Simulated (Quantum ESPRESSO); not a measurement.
**NaF (Fm-3m): a volume series of phonon spectra**

Wanted: mode Grüneisen parameters of NaF and a free-energy fit over volumes.

Experimental results on record:
- volume expansion coefficient 95.1 1e-6/K and heat capacity C_P per formula unit 46.9 J/mol/K near room temperature (given in “High-Throughput Prediction of Finite-Temperature Properties using the Quasi-Harmonic Approximation”, 2016, arXiv:1603.06924)
- volume expansion coefficient 102.6 1e-6/K near room temperature (given in “Descriptors for thermal expansion in solids”, 2017, arXiv:1701.03966)

Calculated with Quantum ESPRESSO 7.5; DFT LDA, scalar-relativistic, plane waves, GBRV ultrasoft pseudopotentials.

## Step 1: Starting point

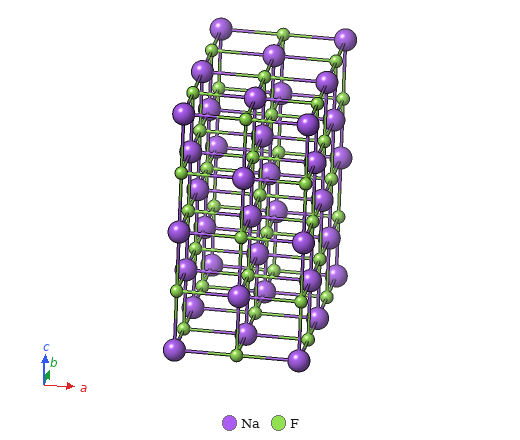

The starting structure, seen slightly off an axis (sodium purple, fluorine green). 1×2×2 cells are drawn. This picture shows the conventional cell, with its axes. Some periodic images of atoms are drawn too.

## Step 2: A first coarse run

Before spending time, one coarse run tells the gap and the pressure of the starting cell.

The input, probe.in:

```
&CONTROL
  calculation = 'scf'
  prefix      = 'x'
  outdir      = './tmp'
  pseudo_dir  = './pseudo'
  tprnfor     = .true.
  tstress     = .true.
  verbosity   = 'high'
/
&SYSTEM
  ibrav       = 0
  nat         = 2
  ntyp        = 2
  ecutwfc     = 45.0
  ecutrho     = 270.0
  occupations = 'smearing'
  smearing    = 'gaussian'
  degauss     = 0.01
/
&ELECTRONS
  conv_thr         = 1.0d-07
  mixing_beta      = 0.7
  electron_maxstep = 100
/
ATOMIC_SPECIES
 Na     22.9898  Na.upf
 F      18.9984  F.upf
CELL_PARAMETERS angstrom
     0.000000000    2.320000000    2.320000000
     2.320000000    0.000000000    2.320000000
     2.320000000    2.320000000    0.000000000
ATOMIC_POSITIONS crystal
 Na     0.000000000   0.000000000   0.000000000
 F      0.500000000   0.500000000   0.500000000
K_POINTS automatic
 6 6 6 0 0 0
```

Run with:

```
OMP_NUM_THREADS=1 mpirun -n 8 pw.x -nk 8 -in probe.in > probe.out
```

Output:

```text
Program PWSCF v.7.5

     This program is part of the open-source Quantum ESPRESSO suite
     for quantum simulation of materials; please cite
         "P. Giannozzi et al., J. Phys.:Condens. Matter 21 395502 (2009);
         "P. Giannozzi et al., J. Phys.:Condens. Matter 29 465901 (2017);
         "P. Giannozzi et al., J. Chem. Phys. 152 154105 (2020);
     in publications or presentations arising from this work. More details at

     Message from routine setup:
     using ibrav=0 with symmetry is DISCOURAGED, use correct ibrav instead

     G-vector sticks info
     --------------------
     sticks:   dense  smooth     PW     G-vecs:    dense   smooth      PW
     Sum         721     475    151                12627     6855    1243

     Using Slab Decomposition

     bravais-lattice index     =            0
     lattice parameter (alat)  =       6.2001  a.u.
     unit-cell volume          =     168.5352 (a.u.)^3
     number of atoms/cell      =            2
     number of atomic types    =            2
     number of electrons       =        16.00
     number of Kohn-Sham states=           12
     kinetic-energy cutoff     =      45.0000  Ry
     charge density cutoff     =     270.0000  Ry
     scf convergence threshold =      1.0E-07
     mixing beta               =       0.7000
     number of iterations used =            8  plain     mixing
     Exchange-correlation=  SLA  PZ   NOGX NOGC
                           (   1   1   0   0   0   0   0)

     celldm(1)=   6.200145  celldm(2)=   0.000000  celldm(3)=   0.000000
     celldm(4)=   0.000000  celldm(5)=   0.000000  celldm(6)=   0.000000

     crystal axes: (cart. coord. in units of alat)
               a(1) = (   0.000000   0.707107   0.707107 )
               a(2) = (   0.707107   0.000000   0.707107 )
               a(3) = (   0.707107   0.707107   0.000000 )

     reciprocal axes: (cart. coord. in units 2 pi/alat)
               b(1) = ( -0.707107  0.707107  0.707107 )
               b(2) = (  0.707107 -0.707107  0.707107 )
               b(3) = (  0.707107  0.707107 -0.707107 )

     PseudoPot. # 1 for Na read from file:
     ./pseudo/Na.upf
     Pseudo is Ultrasoft, Zval =  9.0
     Using radial grid of  819 points,  5 beta functions with:
                l(1) =   0
                l(2) =   0
                l(3) =   1
                l(4) =   1
                l(5) =   2
     Q(r) pseudized with  8 coefficients,  rinner =    1.250   1.250   1.250
                                                       1.250   1.250

     PseudoPot. # 2 for F  read from file:
     ./pseudo/F.upf
     Pseudo is Ultrasoft, Zval =  7.0
     Using radial grid of  799 points,  4 beta functions with:
                l(1) =   0
                l(2) =   0
                l(3) =   1
                l(4) =   1
     Q(r) pseudized with  8 coefficients,  rinner =    0.950   0.950   0.950

     atomic species   valence    mass     pseudopotential
     Na                9.00    22.98980     Na( 1.00)
     F                 7.00    18.99840     F ( 1.00)

     48 Sym. Ops., with inversion, found

                                    s                        frac. trans.

      isym =  1     identity

 cryst.   s( 1) = (     1          0          0      )
                  (     0          1          0      )
                  (     0          0          1      )

 cart.    s( 1) = (  1.0000000 -0.0000000  0.0000000 )
                  ( -0.0000000  1.0000000  0.0000000 )
                  ( -0.0000000  0.0000000  1.0000000 )

      isym =  2     180 deg rotation - cart. axis [0,0,1]

 cryst.   s( 2) = (     0          1         -1      )
                  (     1          0         -1      )
                  (     0          0         -1      )

 cart.    s( 2) = ( -1.0000000  0.0000000  0.0000000 )
                  (  0.0000000 -1.0000000  0.0000000 )
                  (  0.0000000 -0.0000000  1.0000000 )

      isym =  3     180 deg rotation - cart. axis [0,1,0]

 cryst.   s( 3) = (     0         -1          1      )
                  (     0         -1          0      )
                  (     1         -1          0      )

 cart.    s( 3) = ( -1.0000000 -0.0000000 -0.0000000 )
                  (  0.0000000  1.0000000 -0.0000000 )
                  (  0.0000000  0.0000000 -1.0000000 )

      isym =  4     180 deg rotation - cart. axis [1,0,0]

 cryst.   s( 4) = (    -1          0          0      )
                  (    -1          0          1      )
                  (    -1          1          0      )

 cart.    s( 4) = (  1.0000000  0.0000000 -0.0000000 )
                  ( -0.0000000 -1.0000000 -0.0000000 )
                  ( -0.0000000 -0.0000000 -1.0000000 )

      isym =  5     180 deg rotation - cart. axis [1,1,0]

 cryst.   s( 5) = (    -1          0          1      )
[...]
cart.    s( 5) = ( -0.0000000  1.0000000 -0.0000000 )
[...]
isym =  6     180 deg rotation - cart. axis [1,-1,0]

 cryst.   s( 6) = (     0         -1          0      )
[...]
cart.    s( 6) = (  0.0000000 -1.0000000 -0.0000000 )
[...]
isym =  7      90 deg rotation - cart. axis [0,0,-1]

 cryst.   s( 7) = (     0          1          0      )
[...]
cart.    s( 7) = (  0.0000000  1.0000000  0.0000000 )
[...]
isym =  8      90 deg rotation - cart. axis [0,0,1]

 cryst.   s( 8) = (     1          0         -1      )
[...]
cart.    s( 8) = ( -0.0000000 -1.0000000  0.0000000 )
[...]
isym =  9     180 deg rotation - cart. axis [1,0,1]

 cryst.   s( 9) = (    -1          1          0      )
[...]
cart.    s( 9) = (  0.0000000  0.0000000  1.0000000 )
[...]
isym = 10     180 deg rotation - cart. axis [-1,0,1]

 cryst.   s(10) = (     0          0         -1      )
[...]
cart.    s(10) = ( -0.0000000  0.0000000 -1.0000000 )
[...]
isym = 11      90 deg rotation - cart. axis [0,1,0]

 cryst.   s(11) = (     0          0          1      )
[...]
cart.    s(11) = ( -0.0000000 -0.0000000  1.0000000 )
[...]
isym = 12      90 deg rotation - cart. axis [0,-1,0]

 cryst.   s(12) = (     1         -1          0      )
[...]
cart.    s(12) = (  0.0000000 -0.0000000 -1.0000000 )
[...]
isym = 13     180 deg rotation - cart. axis [0,1,1]

 cryst.   s(13) = (     1          0          0      )
[...]
10.6832  12.3862  19.9831  19.9832

     occupation numbers
     1.0000   1.0000   1.0000   1.0000   1.0000   1.0000   1.0000   1.0000
     0.0000   0.0000   0.0000   0.0000

          k = 0.2357 0.0000-0.0000 (   869 PWs)   bands (ev):

   -46.0089 -18.8593 -18.4848 -18.4848 -18.0017  -0.2451   0.2113   0.2113
     7.4700  16.1692  19.0579  19.0579

     occupation numbers
     1.0000   1.0000   1.0000   1.0000   1.0000   1.0000   1.0000   1.0000
     0.0000   0.0000   0.0000   0.0000

          k = 0.3536 0.1179-0.1179 (   857 PWs)   bands (ev):

   -46.0029 -19.0162 -18.4949 -18.4938 -17.7961  -0.7756   0.0480   0.0918
     9.0761  14.3991  18.7621  19.4002

     occupation numbers
     1.0000   1.0000   1.0000   1.0000   1.0000   1.0000   1.0000   1.0000
     0.0000   0.0000   0.0000   0.0000

          k =-0.2357-0.4714 0.4714 (   850 PWs)   bands (ev):

   -45.9981 -19.1292 -18.5099 -18.4946 -17.6377  -1.1273  -0.1423   0.0184
    11.0167  12.7673  17.8362  19.7581

     occupation numbers
     1.0000   1.0000   1.0000   1.0000   1.0000   1.0000   1.0000   1.0000
     0.0000   0.0000   0.0000   0.0000

          k =-0.1179-0.3536 0.3536 (   858 PWs)   bands (ev):

   -45.9993 -19.1280 -18.5181 -18.4841 -17.6414  -1.0469  -0.1542   0.0619
    10.3887  13.3492  17.6792  20.2513

     occupation numbers
     1.0000   1.0000   1.0000   1.0000   1.0000   1.0000   1.0000   1.0000
     0.0000   0.0000   0.0000   0.0000

          k = 0.0000-0.2357 0.2357 (   857 PWs)   bands (ev):

[...]
occupation numbers
[...]
k = 0.4714 0.0000-0.0000 (   866 PWs)   bands (ev):

[...]
occupation numbers
[...]
k =-0.1179-0.5893 0.5893 (   853 PWs)   bands (ev):

[...]
occupation numbers
[...]
k =-0.0000-0.4714 0.4714 (   866 PWs)   bands (ev):

[...]
occupation numbers
[...]
k =-0.7071 0.0000 0.0000 (   846 PWs)   bands (ev):

   -45.9948 -18.6187 -18.5267 -18.5267 -18.1857  -1.0064  -0.0952  -0.0952
    13.0469  13.1601  13.5290  19.6108

     occupation numbers
     1.0000   1.0000   1.0000   1.0000   1.0000   1.0000   1.0000   1.0000
     0.0000   0.0000   0.0000   0.0000

          k =-0.2357-0.4714 0.7071 (   857 PWs)   bands (ev):

   -45.9982 -18.9974 -18.5331 -18.5055 -17.7646  -0.8984  -0.2229  -0.0251
    10.7148  13.6292  16.8802  18.6417

     occupation numbers
     1.0000   1.0000   1.0000   1.0000   1.0000   1.0000   1.0000   1.0000
     0.0000   0.0000   0.0000   0.0000

          k =-0.1179-0.3536 0.5893 (   852 PWs)   bands (ev):

   -45.9959 -18.9789 -18.5504 -18.5245 -17.7471  -0.8574  -0.4372  -0.1055
    12.2988  12.8065  16.0580  17.8919

     occupation numbers
     1.0000   1.0000   1.0000   1.0000   1.0000   1.0000   1.0000   1.0000
     0.0000   0.0000   0.0000   0.0000

          k =-0.7071 0.2357 0.0000 (   858 PWs)   bands (ev):

   -45.9948 -18.7868 -18.5955 -18.5495 -17.8982  -0.8046  -0.3518  -0.2273
    13.0734  13.1301  14.5067  17.6124

     occupation numbers
     1.0000   1.0000   1.0000   1.0000   1.0000   1.0000   1.0000   1.0000
     0.0000   0.0000   0.0000   0.0000

     the Fermi energy is     5.1784 ev

!    total energy              =    -143.92977620 Ry
     estimated scf accuracy    <          3.4E-10 Ry
     smearing contrib. (-TS)   =      -0.00000000 Ry
     internal energy E=F+TS    =    -143.92977620 Ry

     The total energy is F=E-TS. E is the sum of the following terms:
     one-electron contribution =     -86.89764039 Ry
     hartree contribution      =      49.83036952 Ry
     xc contribution           =     -23.22759669 Ry
     ewald contribution        =     -83.63490864 Ry

     convergence has been achieved in   7 iterations

     Forces acting on atoms (cartesian axes, Ry/au):

     atom    1 type  1   force =     0.00000000    0.00000000   -0.00000000
     atom    2 type  2   force =    -0.00000000    0.00000000    0.00000000
     The non-local contrib.  to forces
     atom    1 type  1   force =     0.00000000   -0.00000000   -0.00000000
     atom    2 type  2   force =     0.00000000    0.00000000   -0.00000000
     The ionic contribution  to forces
     atom    1 type  1   force =    -0.00000000   -0.00000000   -0.00000000
     atom    2 type  2   force =    -0.00000000    0.00000000   -0.00000000
     The local contribution  to forces
     atom    1 type  1   force =     0.00000000    0.00000000    0.00000000
     atom    2 type  2   force =     0.00000000    0.00000000    0.00000000
     The core correction contribution to forces
     atom    1 type  1   force =     0.00000000    0.00000000    0.00000000
     atom    2 type  2   force =     0.00000000    0.00000000    0.00000000
     The Hubbard contrib.    to forces
     atom    1 type  1   force =     0.00000000    0.00000000    0.00000000
     atom    2 type  2   force =     0.00000000    0.00000000    0.00000000
     The SCF correction term to forces
     atom    1 type  1   force =     0.00000000   -0.00000000   -0.00000000
     atom    2 type  2   force =    -0.00000000   -0.00000000   -0.00000000

     Total force =     0.000000     Total SCF correction =     0.000000

     Computing stress (Cartesian axis) and pressure

          total   stress  (Ry/bohr**3)                   (kbar)     P=      -39.22
  -0.00026663   0.00000000  -0.00000000          -39.22        0.00       -0.00
   0.00000000  -0.00026663   0.00000000            0.00      -39.22        0.00
  -0.00000000   0.00000000  -0.00026663           -0.00        0.00      -39.22

     kinetic stress (kbar)  20255.88      0.00      0.00
                                0.00  20255.88      0.00
                                0.00      0.00  20255.88

     local   stress (kbar)  30551.56      0.00      0.00
                                0.00  30551.56     -0.00
                                0.00     -0.00  30551.56

     nonloc. stress (kbar) -34645.64     -0.00     -0.00
                               -0.00 -34645.64     -0.00
                               -0.00     -0.00 -34645.64

     hartree stress (kbar)  14498.06      0.00      0.00
                                0.00  14498.06      0.00
                                0.00      0.00  14498.06

     exc-cor stress (kbar)  -6365.64      0.00      0.00
                                0.00  -6365.64      0.00
                                0.00      0.00  -6365.64

     corecor stress (kbar)      0.00      0.00      0.00
                                0.00      0.00      0.00
                                0.00      0.00      0.00

     ewald   stress (kbar) -24333.44      0.00      0.00
                                0.00 -24333.44      0.00
                                0.00      0.00 -24333.44

     hubbard stress (kbar)      0.00      0.00      0.00
                                0.00      0.00      0.00
                                0.00      0.00      0.00

     DFT-D   stress (kbar)      0.00      0.00      0.00
[...]
XDM     stress (kbar)      0.00      0.00      0.00
[...]
dft-nl  stress (kbar)      0.00      0.00      0.00
                                0.00      0.00      0.00
                                0.00      0.00      0.00

     TS-vdW  stress (kbar)      0.00      0.00      0.00
                                0.00      0.00      0.00
                                0.00      0.00      0.00

     MDB     stress (kbar)      0.00      0.00      0.00
                                0.00      0.00      0.00
                                0.00      0.00      0.00

     3D-RISM stress (kbar)      0.00      0.00      0.00
                                0.00      0.00      0.00
                                0.00      0.00      0.00

     Writing all to output data dir ./tmp/x.save/ :
     XML data file, charge density, pseudopotentials, collected wavefunctions

   JOB DONE.
```

Wall time 1.4 s (8 MPI ranks of AMD EPYC 9R45, shared host); 9.2 s of CPU time.

A gap read on the k-mesh alone can miss the band edges.

Numbers from this step:

* volume per atom: 12.49 Å³
* pressure: -3.922 GPa
* gap on the k-mesh: 5.921 eV

The start is under -3.9 GPa at this level and looks like an insulator or semiconductor on this mesh.

(Part 1 of 8 ends here.)

[Logs are printed without paths, hosts, clocks, repeated set-up lines and the standing remarks that a program may print on its own settings, such as how far it seeks lower states.]

[Hosts, paths, dates, database ids (printed as entryN), source tags and the programs' standing remarks are cut or masked in the printed files.]

[A step with changed settings may run another functional than the one named; its input shows which.]

[Of the runs on displaced cells, only some may be shown.]
